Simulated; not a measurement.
# How the magnetic order of CrTlSe₂ melts

CrTlSe₂, trigonal, space group R3̄m (No. 166); a = 3.589 Å and c = 27.670 Å. Classical Heisenberg spins (512 of them), simulated by Monte Carlo with exchange couplings computed with PBEsol with a Hubbard term (U − J = 3.5 eV on Cr, a chosen value on which the result depends).

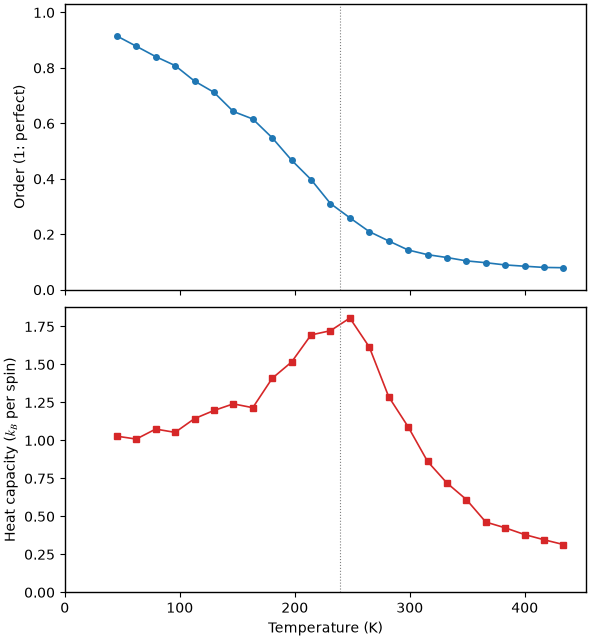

The heat capacity peaks near 240 K, where the ferromagnetic order breaks down; the grid of temperatures makes this uncertain by some 17 K. Mean-field theory with the same couplings puts the transition at 376 K, about 60 % higher, because it leaves out the fluctuations of neighbouring spins. Couplings and temperature belong to the order that was computed; the real material may order differently. Above the peak a little order remains because the simulated piece of crystal is finite, and the scatter of the points is statistical. Towards low temperature the heat capacity tends to one k_B per spin, not to zero: the spins are classical vectors.

The run says nothing on whether this crystal structure is the stable one.

Cost of the run (SCF, exchange couplings and bands, from a saved state, PBEsol+U, spin-polarised, TlCrSe2, 4 atoms, k-mesh 10×10×10, cutoff 420 eV): 20 min of wall time on 4 threads of Arm Neoverse V1, shared host. The earlier runs whose files it reads are not counted.
